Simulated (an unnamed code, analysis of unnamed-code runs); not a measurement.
# A defect in a sheet: V_S (site 1) in monolayer As2S3

We look for the structure, spin, formation energy and gap states of neutral V_S (site 1) in monolayer As2S3. Model: a cell of 30 host atoms with 1 S taken out.

Calculated with the unnamed code; plane-wave PAW DFT, PBE; supercells relaxed in a periodic cell with vacuum, the primitive cell and the final single points with the Coulomb interaction cut along the normal.

## (1) The structure

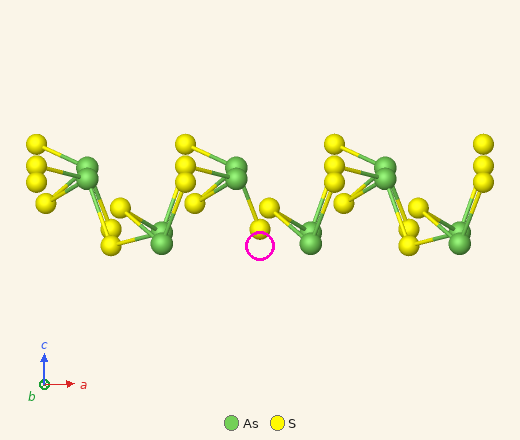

Start, viewed nearly edge on; arsenic green, sulfur yellow. A ring marks the centre wherever it is empty. Bonds to atoms that aren't drawn are left out. Some periodic images of atoms are drawn too.

The cell holds 29 atoms: 12 As and 17 S. Cell: a = 13.913 Å, b = 11.331 Å, c = 32.000 Å, α = 90.0°, β = 90.0°, γ = 90.0°. It derives from As2S3 (As2S3 monolayer (from P2_1/c)), repeated 3×1×1. Vacuum lies along c. Nearest the centre at fractional (0.553, 0.424, 0.460): As12 at 2.28 Å, As23 at 2.29 Å, S15 at 3.35 Å, As14 at 3.48 Å, S18 at 3.55 Å, S27 at 3.55 Å, S16 at 3.57 Å, S24 at 3.73 Å.

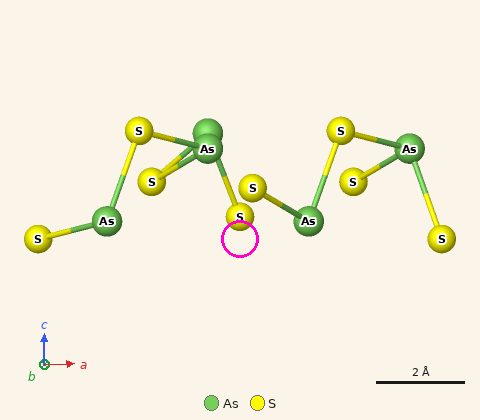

The atoms within 5 Å of the centre. A ring marks the centre wherever it is empty.

Structure file:

```xyz
29
Lattice="13.9124 0.0638 0.0000 -0.0512 11.3304 0.0000 0.0000 0.0000 32.0000" Properties=species:S:1:pos:R:3
As   -0.0037   -0.0689   15.2827
As    2.2894    5.6069   16.7173
As    2.2744    8.9187   16.7177
As   -0.0187    3.2428   15.2823
S     0.9909    7.2570   15.7745
S     3.3353    1.6025   16.2255
S     3.0086    9.7143   14.7107
S     0.7154    4.0384   17.2893
S     3.0306    4.8183   14.7102
S     0.6863   10.4729   17.2898
As    4.6338   -0.0476   15.2827
As    6.9269    5.6282   16.7173
As    6.9119    8.9399   16.7177
As    4.6187    3.2641   15.2823
S     5.6284    7.2783   15.7745
S     7.9727    1.6237   16.2255
S     7.6460    9.7355   14.7107
S     5.3529    4.0597   17.2893
S     5.3238   10.4941   17.2898
As    9.2712   -0.0264   15.2827
As   11.5643    5.6495   16.7173
As   11.5493    8.9612   16.7177
As    9.2562    3.2854   15.2823
S    10.2658    7.2996   15.7745
S    12.6102    1.6450   16.2255
S    12.2835    9.7568   14.7107
S     9.9904    4.0810   17.2893
S    12.3056    4.8608   14.7102
S     9.9612   10.5154   17.2898
```

The cell's shortest repeat is 11.3 Å.

## (2) The perfect sheet

One layer is cut from the bulk crystal and relaxed, atoms and in-plane cell, with the Coulomb interaction cut along the normal so that the layer doesn't feel its images.

cell/input.yaml reads:

```yaml
crystal:
  lattice:
    - [4.471791, 0.0, 0.0]
    - [-0.101632, 11.389302, 0.0]
    - [0.0, 0.0, 26.78282]
  atoms:
    - { symbol: As, position: [0.0, 0.0, 0.4737383] }
    - { symbol: As, position: [0.5, 0.5, 0.5262617] }
    - { symbol: As, position: [0.5010584, 0.7832513, 0.5214901] }
    - { symbol: As, position: [0.0010584, 0.2832513, 0.4785099] }
    - { symbol: S, position: [0.2196924, 0.6374432, 0.4856708] }
    - { symbol: S, position: [0.7196924, 0.1374432, 0.5143292] }
    - { symbol: S, position: [0.6575648, 0.8628395, 0.4480484] }
    - { symbol: S, position: [0.1575648, 0.3628395, 0.5519516] }
    - { symbol: S, position: [0.6570854, 0.4168133, 0.4546358] }
    - { symbol: S, position: [0.1570854, 0.9168133, 0.5453642] }
  periodic: [true, true, false]
basis:
  ecutwfc: 420
  xc_grid: 2
hamiltonian:
  xc: pbe
kpoints:
  mp_grid: { grid: [8, 3, 1] }
scf:
  occupations: { method: fermi_dirac, width: 0.02 }
  max_iter: 100
relax:
  f_tol: 0.005
  max_steps: 60
  cell: {}
output:
  forces: true
checkpoint:
  write: "../cell.run"
  compress: false
  write_wavefunctions: false
  write_every: 100000
```

On the command line:

```console
> dft run input.yaml --threads 4 --pin off --max-ram 10362MiB --backend cpu --events-out ev --progress --plain --runs-dir out
```

Numbers of over 12 decimals in the logs are rounded to 6 here.

What it wrote:

```text
[... repeated set-up lines and file paths are left out, and long positions are rounded to six places ...]
Warning: crystal.periodic: the lattice vector that does not repeat stood 0.000° off the slab's normal, 26.783 Å along it as the deck builds it. [...]
crystal.periodic: the lattice vector that does not repeat stood 0.000° off the slab's normal, 26.783 Å along it as the deck builds it. [...]
Engine: dft, aarch64-unknown-linux-gnu
Pseudopotentials: kind: paw
Pseudopotential: As, paw, valence charge 15, recommended cutoff 420 eV (normal), As.paw
Pseudopotential: S, paw, valence charge 6, recommended cutoff 420 eV (normal), S.paw
Functional definition: PBE
  parameter kappa = 0.804
  parameter beta = 0.066725
  exchange = pbe_x(kappa = kappa, mu = beta*pi^2/3)
  correlation = pbe_c(beta = beta)
Crystal: 10 atoms, lattice volume = 1495.609 Å³
Basis set: ecut = 420 eV, 29353 PW (Γ), exchange–correlation on 60×160×400 points (8 copies of the dense FFT grid, shifted against one another)
Bands: 58, of which v1, the nominal top of the filled ones, is band 48 counted from 1 (47 counted from 0)
Symmetry: 2 space group operations
Space group: Pc (ITA 7), of the structure as read, at distance tolerance 1.1e-4 Å
k-points: 13 of 24 (time reversal used)
Non-local potential: As, projectors of the file, l = 0: 2, l = 1: 2, l = 2: 3, l = 3: 1
Non-local potential: S, projectors of the file, l = 0: 2, l = 1: 2, l = 2: 2
PAW form: soft (Blöchl's): semilocal exchange-correlation on the pseudo side does not see the compensation charge
PAW one-centre angular grid: As, 590 points (default); XC on 64 Gauss nodes
PAW one-centre angular grid: S, 110 points (default); XC on 64 Gauss nodes
Initial density: superposition of atomic densities (neutral atoms: chi_scale 0, normalization atom), corrected by the library's trained network
Initial wavefunctions: pseudopotential atomic-orbital guess
Functional: x = pbe(κ = 0.804, μ = 0.219515), c = pbe(β = 0.066725)
SCF iter   1: F=—  HF=-24838.197070 eV  |F-HF|=—  |Δ(HF+E_count)|=         —  Δρ=9.65e-4  dr2=2.14e-2  ethr=1.77e-3  ⟨swp⟩=9.8  Hψ=3499  notcnv=0  defer=3
preconditioner: auto → Resta (q_TF=auto, 1.726 Å⁻¹)  ε∞=1.6  [insulator: Δε(μ)=2.226 eV  Ē_g=9.060 eV  σ=0.020 eV  W_gap=1.00  n_scr=128 (ndim 8)  ℏωp=7.2 eV  f_vac=0.801  D(μ)=0.00/eV (n_scr^D=0)  ε∞_Penn≈1.6  vacuum switching on, ρ_ref=6.0e-3 e/Å³]
SCF iter   2: F=—  HF=-24838.195943 eV  |F-HF|=—  |Δ(HF+E_count)|=   1.13e-3  Δρ=4.91e-4  dr2=3.74e-3  ethr=2.23e-5  ⟨swp⟩=4.7  Hψ=2076  notcnv=0  defer=42
SCF iter   3: F=—  HF=-24838.197072 eV  |F-HF|=—  |Δ(HF+E_count)|=   1.13e-3  Δρ=2.22e-4  dr2=5.91e-4  ethr=3.90e-6  ⟨swp⟩=3.0  Hψ=1575  notcnv=0  defer=42
[...]
basis re-selected at this cell: Δ(F+E_penalty+E_count) = -6.840e-4 eV, ΔP = +0.002 N/m vs the last step (what re-selecting the basis moved, of the pressure what is left beyond the Pulay correction that the steps carried, after the strain that the cell walked [...]
SCF converged after 6 iterations
Free energy (F): -24838.251581 eV
Harris-Foulkes:  -24838.251581 eV  (|F-HF|=1.39e-8)
Internal energy: -24838.251581 eV  (E = F + TS)
E sigma→0 (E₀):  -24838.251581 eV
Fermi energy:    -4.843125 eV
--- Per-component energies (eV) ---
  E_band       = -2290.008741
  E_kinetic    = 1038.787846
  E_local      = -108182.118613  (includes V_loc(G=0)·N_el)
  E_nonlocal   = -2507.093073
  E_hartree    = 53646.401497
  E_xc         = -892.869033
  E_vxc        = -831.854936  (∫ρ·V_xc dr)
  E_paw        = -10941.613376  (= ΣΔE_a)
  E_vpaw       = 899.466711  (= ΣTr[D̂ρ^β])
  E_aug_tail   = 0.000036  (compensation charges beyond the density's cutoff)
  E_ewald      = 43000.253134
  E_smearing   = -0.000000  (= −TS)
  E_closure    = 0.000000  (closes the sum)
  Σ components = -24838.251581   (vs F -24838.251581, Δ=0.00e0)
--- Forces (eV/Å), atoms counted from 1 ---
  atom   1  As     0.00026010    -0.00052740     0.00106013
  atom   2  As     0.00026010    -0.00052740    -0.00106013
  atom   3  As     0.00047839     0.00066420    -0.00084219
  atom   4  As     0.00047839     0.00066420     0.00084219
  atom   5  S      0.00048128     0.00004764    -0.00017199
  atom   6  S      0.00048128     0.00004764     0.00017199
  atom   7  S     -0.00066400    -0.00068857     0.00018832
  atom   8  S     -0.00066400    -0.00068857    -0.00018832
  atom   9  S     -0.00055515     0.00050436     0.00050116
  atom  10  S     -0.00055515     0.00050436    -0.00050116
  max |Σ_I F_I| component: 1.26e-6 eV/Å
--- 2D stress c σ (N/m, compression-positive) ---
        0.003778      -0.000396       0.000000
       -0.000396      -0.001742       0.000000
        0.000000       0.000000       0.000000
  P = ½ c Tr σ = 0.0010 N/m
--- Relaxed structure (10 steps of the walk, 9 accepted, 1 SCFs on fresh bases) ---
  F+E_penalty+E_count = -24838.25158144 eV   max|allowed force component| = 1.060e-3 eV/Å   (the final SCF, on the basis selected at the relaxed cell)
  cell:  # Å, volume = 1543.0314 Å³
    - [4.637464, 0.021271, 0.0]
    - [-0.051222, 11.330413, 0.0]
    - [0.0, 0.0, 29.365641406048]
  atoms:
    - { symbol: As, position: [-0.000867, -0.006080, 0.431595] }
    - { symbol: As, position: [0.499133, 0.493920, 0.480451] }
    - { symbol: As, position: [0.499121, 0.786207, 0.480463] }
    - { symbol: As, position: [-0.000879, 0.286207, 0.431583] }
    - { symbol: S, position: [0.220745, 0.640078, 0.448344] }
    - { symbol: S, position: [0.720745, 0.140078, 0.463703] }
    - { symbol: S, position: [0.658207, 0.856125, 0.412118] }
    - { symbol: S, position: [0.158207, 0.356125, 0.499928] }
    - { symbol: S, position: [0.658194, 0.424017, 0.412102] }
    - { symbol: S, position: [0.158194, 0.924017, 0.499944] }
```

Run time: 4.9 min. Hardware: 4 threads of Arm Neoverse V1, shared host; peak memory 2.4 GiB.

The in-plane vectors went from 4.472 and 11.390 Å, as in the bulk, to 4.638 and 11.331 Å; the layer is 2.58 Å thick between its outer atoms.

## (3) Does the sheet stay flat and symmetric?

The defect-free supercell is relaxed from atoms displaced by 0.08 Å at random. A buckling or a charge-density wave of the sheet itself would otherwise be counted to the defect.

pristine.relax/input.yaml reads:

```yaml
crystal:
  lattice:
    - [13.9123913911, 0.0638128781, 0.0]
    - [-0.051221835, 11.3304126815, 0.0]
    - [0.0, 0.0, 15.0]
  atoms:
    - { symbol: As, position: [-0.0002888679, -0.0060803163, 0.4521770975] }
    - { symbol: As, position: [0.1663777988, 0.4939196837, 0.5478229025] }
    - { symbol: As, position: [0.1663738278, 0.7862072234, 0.5478458125] }
    - { symbol: As, position: [-0.0002928389, 0.2862072234, 0.4521541875] }
[... 20 atom lines left out ...]
    - { symbol: S, position: [0.7402484753, 0.6400781729, 0.4849656335] }
    - { symbol: S, position: [0.906915142, 0.1400781729, 0.5150343665] }
    - { symbol: S, position: [0.8860690644, 0.8561252552, 0.41404663] }
    - { symbol: S, position: [0.7194023977, 0.3561252552, 0.58595337] }
    - { symbol: S, position: [0.8860645004, 0.4240169647, 0.4140148127] }
    - { symbol: S, position: [0.7193978338, 0.9240169647, 0.5859851873] }
basis:
  ecutwfc: 420
  xc_grid: 2
hamiltonian:
  xc: pbe
kpoints:
  mp_grid: { grid: [2, 2, 1] }
scf:
  occupations: { method: fermi_dirac, width: 0.01 }
  max_iter: 100
output:
  forces: true
relax:
  f_tol: 0.015
  max_steps: 100
  random_displacement: { amplitude: 0.08, seed: 5630 }
```

What it wrote:

```text
[...]
Crystal: 30 atoms, lattice volume = 2364.546 Å³
Basis set: ecut = 420 eV, 46133 PW (Γ), exchange–correlation on 192×160×216 points (8 copies of the dense FFT grid, shifted against one another)
Bands: 174, of which v1, the nominal top of the filled ones, is band 144 counted from 1 (143 counted from 0)
Symmetry: 1 space group operations
k-points: 4
[...]
SCF iter   1: F=—  HF=-74514.010949 eV  |F-HF|=—  |Δ(HF+E_count)|=         —  Δρ=1.36e-3  dr2=6.68e-2  ethr=1.77e-3  ⟨swp⟩=7.0  Hψ=2604  notcnv=0  defer=29
[...]
SCF iter   7: F=-74514.015443 eV  HF=-74514.015442 eV  |F-HF|=1.07e-6  |Δ(HF+E_count)|=   2.12e-6  Δρ=5.40e-6  dr2=1.03e-6  ethr=1.95e-9  ⟨swp⟩=4.0  Hψ=2146  notcnv=0
SCF 1 converged in 7 iterations: F = -74514.015443 eV  dr2 = 1.03e-6
[...]
- { symbol: S, position: [0.218574, 0.856103, 0.414662] }
    - { symbol: S, position: [0.052997, 0.356288, 0.587268] }
    - { symbol: S, position: [0.218701, 0.423900, 0.414323] }
    - { symbol: S, position: [0.052515, 0.923684, 0.587364] }
    - { symbol: As, position: [0.332413, -0.006290, 0.452697] }
    - { symbol: As, position: [0.498905, 0.493892, 0.549031] }
    - { symbol: As, position: [0.499002, 0.786297, 0.548971] }
    - { symbol: As, position: [0.332453, 0.286243, 0.452541] }
    - { symbol: S, position: [0.406563, 0.640116, 0.485677] }
    - { symbol: S, position: [0.573042, 0.140210, 0.517139] }
[...]
- { symbol: As, position: [0.666077, -0.005721, 0.454270] }
    - { symbol: As, position: [0.832588, 0.494082, 0.549774] }
    - { symbol: As, position: [0.832560, 0.786344, 0.549569] }
    - { symbol: As, position: [0.666169, 0.286125, 0.454379] }
[...]
- { symbol: S, position: [0.885212, 0.856505, 0.415736] }
    - { symbol: S, position: [0.718925, 0.356417, 0.588154] }
    - { symbol: S, position: [0.885414, 0.423996, 0.415955] }
    - { symbol: S, position: [0.718881, 0.923976, 0.588012] }
[key lines of the parts left out:]
SCF converged after 7 iterations
Free energy (F): -74514.754127 eV
Fermi energy:    -1.521615 eV
```

Wall time 2.1 min (4 threads); peak memory 7 GiB; 8.4 min of CPU time.

At a 2×2×1 Γ-centred mesh the symmetric supercell lies within 1 meV an atom of the primitive cell's dense mesh.

It returns to the energy of the symmetric cell, so the symmetric sheet is kept as the host.

## (4) Band edges against the vacuum level

With the interaction cut along the normal, the potential far from the sheet is the zero of energy, so band edges and defect states of different cells share one scale, as long as a cell has no dipole along the normal.

host/input.yaml reads:

```yaml
crystal:
  lattice:
    - [4.637463797, 0.0212709594, 0.0]
    - [-0.051221835, 11.3304126815, 0.0]
    - [0.0, 0.0, 32.0]
  atoms:
    - { symbol: As, position: [-0.0008666037, -0.0060803163, 0.4775830144] }
    - { symbol: As, position: [0.4991333963, 0.4939196837, 0.5224169856] }
    - { symbol: As, position: [0.4991214834, 0.7862072234, 0.5224277246] }
    - { symbol: As, position: [-0.0008785166, 0.2862072234, 0.4775722754] }
    - { symbol: S, position: [0.2207454259, 0.6400781729, 0.4929526407] }
    - { symbol: S, position: [0.7207454259, 0.1400781729, 0.5070473593] }
    - { symbol: S, position: [0.6582071932, 0.8561252552, 0.4597093578] }
    - { symbol: S, position: [0.1582071932, 0.3561252552, 0.5402906422] }
    - { symbol: S, position: [0.6581935013, 0.4240169647, 0.4596944435] }
    - { symbol: S, position: [0.1581935013, 0.9240169647, 0.5403055565] }
  periodic: [true, true, false]
basis:
  ecutwfc: 420
  xc_grid: 2
hamiltonian:
  xc: pbe
kpoints:
  mp_grid: { grid: [6, 2, 1] }
  band_path: { path: [VBM, CBM], npoints: 1 }
scf:
  occupations: { method: fixed }
  max_iter: 100
output:
  forces: true
  eigenvalues: true
  write_potential: true
  volumetric_format: npy
```

What it wrote:

```text
[...]
Crystal: 10 atoms, lattice volume = 1681.455 Å³
Basis set: ecut = 420 eV, 32865 PW (Γ), exchange–correlation on 64×160×432 points (8 copies of the dense FFT grid, shifted against one another)
Bands: 58, of which v1, the nominal top of the filled ones, is band 48 counted from 1 (47 counted from 0)
Symmetry: 2 space group operations
[...]
k-points: 8 of 12 (time reversal used)
[...]
SCF iter   1: F=—  HF=-24838.247925 eV  |F-HF|=—  |Δ(HF+E_count)|=         —  Δρ=9.14e-4  dr2=2.01e-2  ethr=1.77e-3  ⟨swp⟩=6.5  Hψ=1791  notcnv=0  defer=62
[...]
SCF iter   8: F=-24838.251267 eV  HF=-24838.251267 eV  |F-HF|=1.68e-8  |Δ(HF+E_count)|=   9.25e-8  Δρ=7.50e-7  dr2=1.40e-8  ethr=1.04e-10  ⟨swp⟩=24.6  Hψ=4353  notcnv=0
SCF 1 converged in 8 iterations: F = -24838.251267 eV  dr2 = 1.40e-8
[...]
NSCF: frozen V_eff on 20 k-points
[...]
WARN: The output density's exchange-correlation potential varies sharply where the density is thin. Do not read a vacuum level from v_tot or v_xc, or from such a field of the output density. [...]
SCF converged after 8 iterations
Free energy (F): -24838.251267 eV
[...]
Internal energy: -24838.251267 eV  (E = F + TS)
E sigma→0 (E₀):  -24838.251267 eV
Fermi energy:    -6.014300 eV
[...]
--- Forces (eV/Å), atoms counted from 1 ---
  atom   1  As    -0.00014916    -0.00122064     0.00101765
  atom   2  As    -0.00014916    -0.00122064    -0.00101765
  atom   3  As     0.00005996     0.00135395    -0.00079591
  atom   4  As     0.00005996     0.00135395     0.00079591
  atom   5  S      0.00109543     0.00005101    -0.00036427
  atom   6  S      0.00109543     0.00005101     0.00036427
  atom   7  S     -0.00056161    -0.00049711    -0.00030654
  atom   8  S     -0.00056161    -0.00049711     0.00030654
  atom   9  S     -0.00045062     0.00031418     0.00000973
  atom  10  S     -0.00045062     0.00031418    -0.00000973
  max |Σ_I F_I| component: 1.20e-5 eV/Å
--- Band table (eV; the first three rows and the last of 8) ---
[...]
[... further k-points left out ...]
```

It took 3.7 min on 4 threads; peak memory 3 GiB; 15 min of CPU time.

In the SCF lines HF is the Harris–Foulkes energy and dr2 the Hartree energy of the density residual, in eV; the loop may stop once dr2 is under the threshold and the program's other checks hold. Hψ counts applications of the Hamiltonian.

The band edges were searched for over the zone, on the density of this mesh. The valence top lies 6.01 eV and the conduction bottom 3.71 eV below the vacuum level: a gap of 2.30 eV.

(Part 1 of 2 ends here.)

[Logs are printed without paths, hosts, clocks, repeated set-up lines and the standing remarks that a program may print on its own settings, such as how far it seeks lower states.]

[Hosts, paths, dates, database ids (printed as entryN), source tags and the programs' standing remarks are cut or masked in the printed files.]

[Maps of the electrostatic potential energy from the unnamed code leave out the sawtooth potential of an applied field or a dipole correction, so their vacuum need not be flat.]
